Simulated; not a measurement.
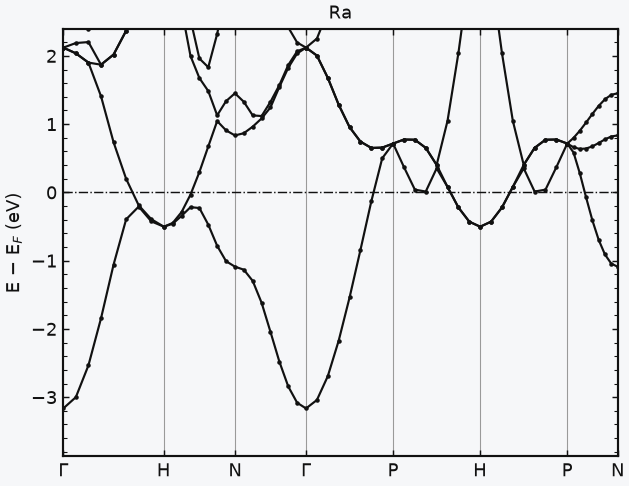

Band structure. Energies are counted from the Fermi level. The path runs straight from each named point to the next.

> What lattice type does the k path imply?

A body-centred cubic lattice: the path Γ–H–N–Γ–P–H–P–N runs through the special points of its Brillouin zone.

The material is Ra, space group Im-3m, 1 atom in the cell.

Level of theory: DFT, PBE, all-electron PAW with datasets made for the crystal, scalar-relativistic, no spin polarisation, 9×9×9 k mesh, 200 eV cutoff.

> Metal, semiconductor or insulator?

A metal: 2 bands cross the Fermi level along this path.

> On which lines of the path do bands cross the Fermi level?

Bands cross the Fermi level on Γ–H, H–N, Γ–P, P–H, H–P and P–N, and not on N–Γ.

> Which levels at Γ lie nearest to the Fermi level?

At Γ the nearest levels lie 3.17 eV below and 2.12 eV above the Fermi level.

Spin-orbit coupling is left out, which matters for Ra.

Timing: the run behind this took 16 s of wall time on one thread (processor not recorded). The program was a development build.
